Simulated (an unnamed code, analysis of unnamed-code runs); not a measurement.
# The vacancy V_Na in Na2WO4 (Fd-3m) at charge −1, part 2 of 2

One charge state (−1) of a vacancy in Na2WO4 (Fd-3m), run in a cell of 56 host atoms with 1 Na taken out.

unnamed code; plane-wave PAW DFT, PBEsol; relaxation and single points of a defect supercell at fixed charge in a uniform background.

So far: The structure; Relaxation, PBEsol.

### Step 3. Single point on the relaxed structure

Level of this step: plane-wave PAW DFT, PBEsol; single point of a charged defect supercell on the structure relaxed with PBEsol (unnamed code).

This run also reports how far each state near the gap is spread.

The input, qm1.point/input.yaml:

```yaml
crystal:
  checkpoint: "../qm1.relax_smeared.run"
  host: checkpoint
total_charge: -1
basis:
  ecutwfc: 420
  xc_grid: 2
hamiltonian:
  xc: pbesol
kpoints:
  mp_grid: { grid: [1, 1, 1] }
scf:
  occupations: { method: fermi_dirac, width: 0.01 }
  max_iter: 100
output:
  forces: true
  eigenvalues: true
  charged_corrections:
    epsilon: 2.87
    static_epsilon: 6.09
    defect_position: [0.875, 0.375, 0.625]
  eigenstates: { localisation: true }
  populations: true
  band_densities: [{ bands: [v1, v1] }, { bands: [c1, c1] }]
  write_density: true
  write_potential: true
  volumetric_format: npy
checkpoint:
  read: "../qm1.relax_smeared.run"
  write: "../qm1.point.run"
  compress: false
  write_wavefunctions: false
  write_every: 100000
```

Started as:

```console
$ dft run input.yaml --threads 4 --pin off --max-ram 7536MiB --backend cpu --events-out ev --progress --plain --runs-dir out
```

Numbers of over 12 decimals in the logs are rounded to 6 here.

What it wrote:

```text
[...]
crystal.checkpoint: the structure is that of <dir>, a `relax` run, at its step 5: its result, under pbesol at a charge of -1 e; 55 atoms read, 0 with a starting moment; crystal.structure_sha256 for this input is
[...]
Crystal: 55 atoms, lattice volume = 755.835 Å³
Basis set: ecut = 420 eV, 14771 PW (Γ), exchange–correlation on 128×128×128 points (8 copies of the dense FFT grid, shifted against one another)
Bands: 275, of which v1, the nominal top of the filled ones, is band 220 counted from 1 (219 counted from 0)
Symmetry: 1 space group operations
[...]
k-points: 1
[...]
Stability of the state it starts from, as read at its close in the unpolarized treatment: not read negative (Ritz values of 1 − χ₀K, real part plus size of imaginary part, from 0.67 to 1.2, by its mixing steps under no symmetry)
[...]
SCF iter   1: F=—  HF=-122167.964144 eV  |F-HF|=—  |Δ(HF+E_count)|=         —  Δρ=2.14e-6  dr2=4.82e-8  ethr=3.46e-11  ⟨swp⟩=3.0  Hψ=431  notcnv=0
[...]
SCF iter   2: F=-122167.964144 eV  HF=-122167.964144 eV  |F-HF|=8.57e-9  |Δ(HF+E_count)|=   6.24e-9  Δρ=1.19e-6  dr2=1.60e-8  ethr=1.10e-11  ⟨swp⟩=8.0  Hψ=1501  notcnv=0
SCF 1 converged in 2 iterations: F = -122167.964144 eV  dr2 = 1.60e-8
[...]
SCF converged after 2 iterations
Free energy (F): -122167.964144 eV
[...]
Internal energy: -122167.964144 eV  (E = F + TS)
E sigma→0 (E₀):  -122167.964144 eV
Fermi energy:    6.673747 eV
[...]
--- Forces (eV/Å), atoms counted from 1 ---
  atom   1  Na     0.00012728    -0.00053418    -0.00035022
  atom   2  Na     0.00140856     0.00051317     0.00076435
  atom   3  Na     0.00044551     0.00021141    -0.00073977
  [... 3 atoms left out ...]
  atom   7  Na     0.00067208     0.00065661    -0.00055180
  [... 5 atoms left out ...]
  atom  13  Na     0.00022029    -0.00102328     0.00064319
  atom  14  Na    -0.00031297     0.00038288    -0.00007307
  [... 12 atoms left out ...]
  atom  27  O     -0.00110205    -0.00105613     0.00019331
  atom  28  O     -0.00073691    -0.00074164     0.00005712
  [... 9 atoms left out ...]
  atom  38  O     -0.00085969     0.00003816     0.00033245
  [... 3 atoms left out ...]
  atom  42  O     -0.00063847     0.00094337     0.00010242
  [... 3 atoms left out ...]
  atom  46  O      0.00107088     0.00078195    -0.00070910
  [... 7 atoms left out ...]
  atom  54  O      0.00027117     0.00053360    -0.00137774
  [... 1 atom left out ...]
  max |Σ_I F_I| component: 9.87e-5 eV/Å
--- Charged-cell corrections in eV (Makov–Payne, q = -1.000 e, ε = 2.870 of the electrons, 6.090 with the ions) ---
[...]
E_corr1          = +0.781392  (monopole, q²α_M/2εL)
  F Makov-Payne    = n/a  (the rows are of the electrons' constant alone; dft place-levels tells what screens the charge)
[...]
--- Band table (eV) ---
[...]
--- Löwdin populations: 55 sites ---
  site symbol       q [e]
     0     Na      8.2648
     1     Na      8.2682
     2     Na      8.2648
  [... 3 atoms left out ...]
     6     Na      8.2648
  [... 5 atoms left out ...]
    12     Na      8.2648
    13     Na      8.2648
  [... 12 atoms left out ...]
    26      O      6.6886
    27      O      6.6886
  [... 9 atoms left out ...]
    37      O      6.6886
  [... 3 atoms left out ...]
    41      O      6.6886
  [... 3 atoms left out ...]
    45      O      6.6886
  [... 7 atoms left out ...]
    53      O      6.6886
  [... 1 atom left out ...]
  spilling = 0.004714 (of n_electrons = 440.000000)
--- Band densities, each state counted as filled ---
  window                                       electrons  max residual (eV)  cut levels
  bands: [v1, v1]                               2.000000             3.0e-9           1
  bands: [c1, c1]                               2.000000             2.1e-5           0
```

Elapsed: 4.4 s, on 4 threads of Arm Neoverse V1, shared host; peak memory 0.86 GiB; 15 s of CPU time.

States next to the filling edge at the first k-point, on the run's own zero (eigenstates.tsv). The participation number counts the atoms that a state is spread over, of 55; bands count from 0.

```tsv
spin	band	energy (eV)	occupation	participation	largest share on	share
both	214	4.091	2.00	22.2	O33	0.10
both	215	4.091	2.00	22.2	O33	0.10
both	216	4.140	2.00	14.5	O46	0.10
both	217	4.166	2.00	23.6	O24	0.05
both	218	4.200	2.00	21.6	O48	0.07
both	219	4.200	2.00	21.6	O32	0.08
both	220	9.140	0.00	52.1	W19	0.02
both	221	9.378	0.00	9.5	W22	0.21
both	222	9.378	0.00	9.5	W17	0.21
both	223	9.415	0.00	11.3	W17	0.19
both	224	9.415	0.00	11.3	W22	0.19
```

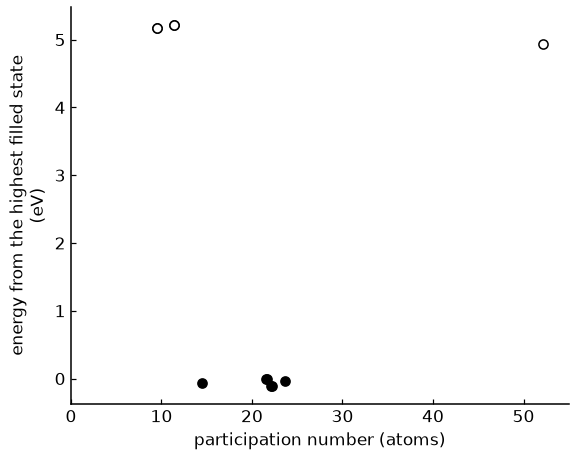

States next to the filling edge at the first k-point: energy against spread. Filled marks are occupied, open marks empty.

Under PBEsol at the zone centre alone, the highest filled state is spread over 22 of 55 atoms, and the lowest empty one, 4.94 eV above it, is spread over 52 of 55 atoms.

Valence electrons by atom (Löwdin), nearest atoms first, with the excess over far atoms of the same element, which can also hold differences between inequivalent host sites (the log counts sites from 0):

```tsv
atom	distance from the centre (Å)	electrons	excess
O54	2.51	6.689	-0.058
O27	2.52	6.689	-0.058
O46	2.52	6.689	-0.058
O42	2.52	6.689	-0.058
O28	2.52	6.689	-0.058
O38	2.53	6.689	-0.058
Na3	3.08	8.265	-0.005
Na7	3.08	8.265	-0.005
```

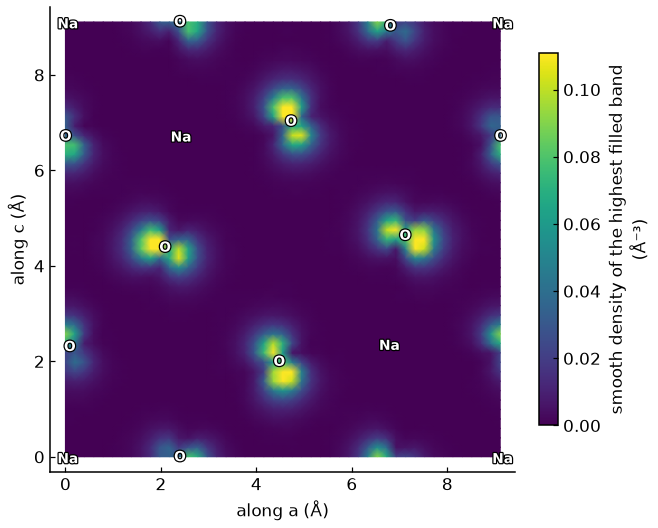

Smooth density of the highest filled band in the ac plane at fractional y = 0.375, through the centre, with atoms of Na and O within 0.45 Å of it.

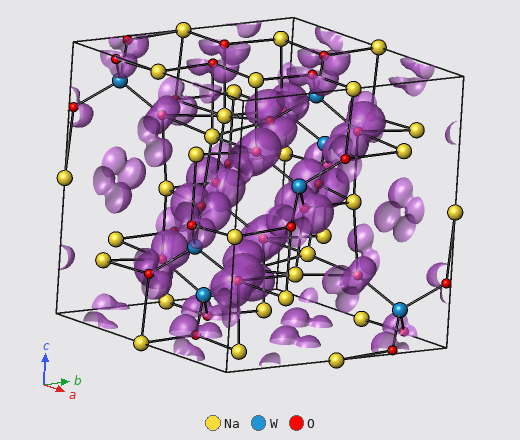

Surface of smooth density of the highest filled band = 0.0089 Å⁻³, which holds about 70 % of the integral of its size.

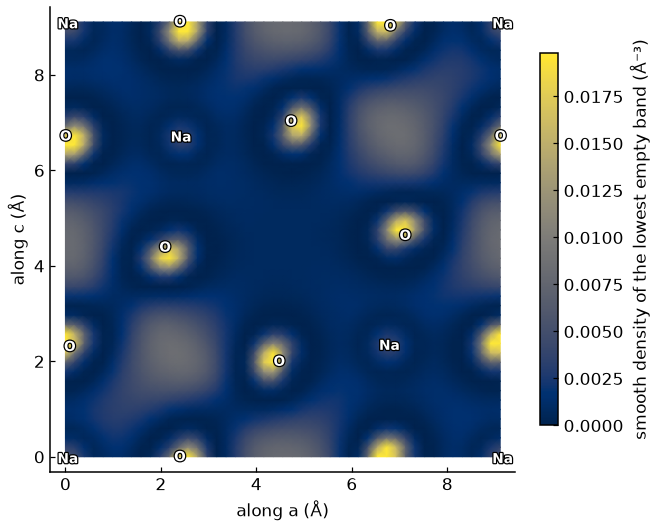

Smooth density of the lowest empty band in the ac plane at fractional y = 0.375, through the centre, with atoms of Na and O within 0.45 Å of it.

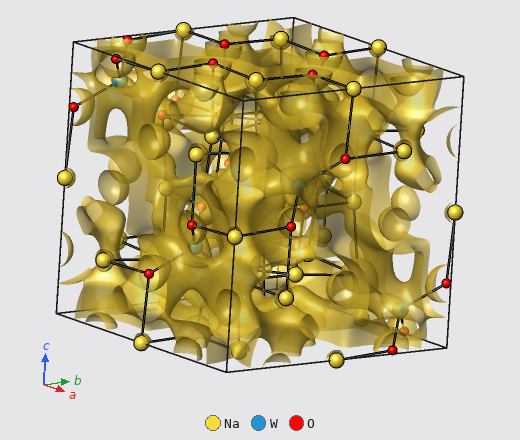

Surface of smooth density of the lowest empty band = 0.0026 Å⁻³, which holds about 70 % of the integral of its size.

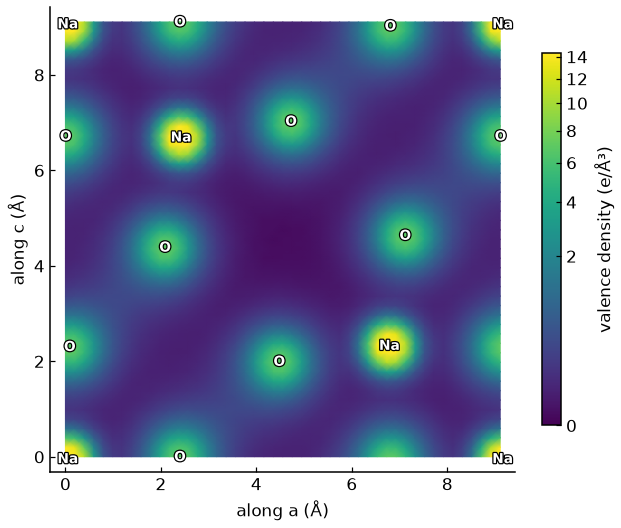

Valence density in the ac plane at fractional y = 0.375, through the centre, with atoms of Na and O within 0.45 Å of it. It is the smooth field of the valence electrons, not physical close to the nuclei. The colour scale is stretched toward low values.

From the caveats of place-levels on the PBEsol run of this state at the zone centre alone, each cut to its opening words:

- charge −1: it parts from the run at its places by a charge that spreads by about 3.5 Å along one vector (1.6 Å or more is wide), by its potential at epsilon 2.87, taken [...]
- charge −1: its only k-point is the zone centre, where a defect's energies can be off by tenths of an eV or more

### Step 4. Summary of results

```json
{
  "charge": "−1",
  "total moment": "none, the run has no spin polarisation",
  "energy gained in the first finished relaxation of this state as set up": "1.67 eV, from the randomly displaced start",
  "largest displacement from the ideal sites": "0.14 Å",
  "atoms nearest to the centre": "O 2.51, O 2.52, O 2.52, O 2.52, O 2.52, O 2.53 Å",
  "highest filled state at the first k-point": "spread over 22 of 55 atoms",
  "lowest empty state at the first k-point": "4.94 eV above it, spread over 52 of 55 atoms"
}
```

What this shows: At charge −1 the cell relaxes by 1.67 eV from its start (a figure that depends in part on that start) in its first finished relaxation; after the last one (PBEsol) atoms stand up to 0.14 Å from the ideal sites; at the first k-point the highest filled state is spread over 22 of 55 atoms and the lowest empty one lies 4.94 eV above it. place-levels (PBEsol) holds charge −1 at 0 μB, and puts (0/−1) at 0.31 eV above the valence top, with a gap of 4.98 eV. The energy fell by 1.666 eV from the randomly displaced start; against the sites as typed, Na14 ends farthest off, by 0.14 Å, once the mean shift is taken out. Against a neutral run at the same places, place-levels reads the difference in charge as wide (3.50 Å where it is widest against the cell, wide from 1.58 Å); the carrier so read can be that of either run. Keep in mind: sampling at the zone centre alone can move energies of charged and open-shell states by tenths of an eV or more in cells of this size; PBEsol makes the gap too small and tends to spread out bound carriers; spin–orbit coupling, which can matter with heavy atoms, is left out.

[Logs are printed without paths, hosts, clocks, repeated set-up lines and the standing remarks that a program may print on its own settings, such as how far it seeks lower states.]

[Hosts, paths, dates, database ids (printed as entryN), source tags and the programs' standing remarks are cut or masked in the printed files.]

[A defect's name tells the site on which it was built; relaxed atoms can leave that site.]

[For some hosts the program warned that the k-mesh of the response run may be too coarse for force constants and the static dielectric constant; such warnings are not shown here.]
